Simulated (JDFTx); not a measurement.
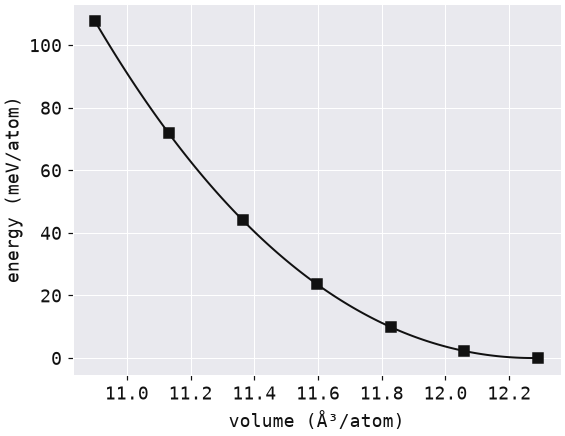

The plot gives the computed energy against volume for Ti₂O, space group P-3m1 (No. 164).

Cell as given: a = 2.919 Å, b = 2.919 Å, c = 4.713 Å, α = 90.00°, β = 90.00°, γ = 120.00°; 3 atoms.

Computed with JDFTx 1.7.0 (patched build): plane-wave DFT, no spin polarisation; energies at scaled volumes of the given cell, shape and fractions fixed, counted from the fit's minimum, third-order Birch-Murnaghan fit. Level: PBE.

k mesh 10×10×6; occupations Fermi–Dirac; smearing width 0.05 eV; potentials PseudoDojo SR PBE 0.5 standard; wave cutoff 1143 eV; density cutoff 9143 eV.

> Give the fitted equation-of-state parameters.

A third-order Birch–Murnaghan fit gives V0 = 12.28 Å³/atom, B0 = 182 GPa and B′ = 4.2.

Caveats: the fit and the printed pressures don't fully agree, or the minimum lies near the end of the range; shape and atomic fractions are frozen while scaling, which makes layered, chain and framework solids too stiff.

The computed values:

```
volume (Å³/atom)  energy (meV/atom)
           10.90                108
           11.13                 72
           11.36                 44
           11.60                 24
           11.83                 10
           12.06                  2
           12.29                  0
```
